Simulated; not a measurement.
# Formation energy of Te_F in BaLiF₃

Te on an F site (Te_F) in BaLiF₃ (Pm3̄m), in a supercell of 80 atoms. The energies are PBEsol results of an electronic-structure code. Formation energies are given with chemical potentials of the pure elements. For F that is the F-rich limit. Other conditions shift all charge states alike, by an amount that depends on the compounds of Te too. Each straight piece belongs to one charge state, whose charge is the slope; dots mark the transition levels.

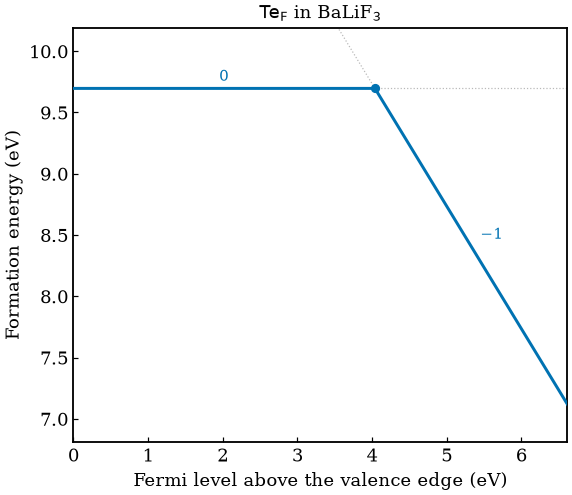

As the Fermi level rises through the gap, the lowest state goes 0 → −1. The transition level is ε(0/−1) = 4.04 eV, counted from the valence edge.

Charge states from 0 to −1 were run. Charged states carry corrections for the periodic images and the potential's zero, of up to 0.05 eV. PBEsol gives a gap of 6.62 eV, probably less than the measured one, and it can misplace deep levels by an eV or more. Te is taken from the pure element. If one of its compounds is more stable under these conditions, the defect costs more, by the same amount in every charge state. The host's structure is taken as given; whether BaLiF₃ has it at room conditions isn't tested.

Values given without a source come from calculations.

Wall times in the study that this comes from, which may hold more runs than are used here, all on 4 threads of Arm Neoverse N1, shared host:

| run | level | formula | atoms | charge | k-mesh | cutoff | runs | wall time |
| --- | --- | --- | --- | --- | --- | --- | --- | --- |
| relaxation of atoms | PBEsol | Ba16Li16TeF47 | 80 | -1 | 1×1×1 | 420 eV | 1 | 3.5 min |
| relaxation of atoms | PBEsol, spin-polarised | Ba16Li16TeF47 | 80 | 0 | 1×1×1 | 420 eV | 1 | 8.2 min |
| SCF | PBEsol | BaLiF3 | 80 | 0 | 1×1×1 | 420 eV | 1 | 27 s |
| SCF and bands | PBEsol | BaLiF3 | 5 | 0 | 7×7×7 | 420 eV | 2 | 2.5 to 2.6 s each |
| SCF, from a saved state | PBEsol | Ba16Li16TeF47 | 80 | -1 | 2×2×2 | 420 eV | 1 | 4 min |
| SCF, from a saved state | PBEsol, spin-polarised | Ba16Li16TeF47 | 80 | 0 | 2×2×2 | 420 eV | 1 | 9.9 min |
| SCF and fields at the nuclei, from a saved state | PBEsol, spin-polarised | Ba16Li16TeF47 | 80 | 0 | 2×2×2 | 420 eV | 1 | 8.9 min |
| SCF | PBEsol | BaLiF3 | 80 | 0 | 2×2×2 | 420 eV | 1 | 52 s |
| place-levels (post-processing) | PBEsol | Ba16Li16TeF47 | 80 | 0 | – | – | 1 | 0.42 s |

Each time is that of one step. Some steps read the files of earlier runs, which need not all be listed here.
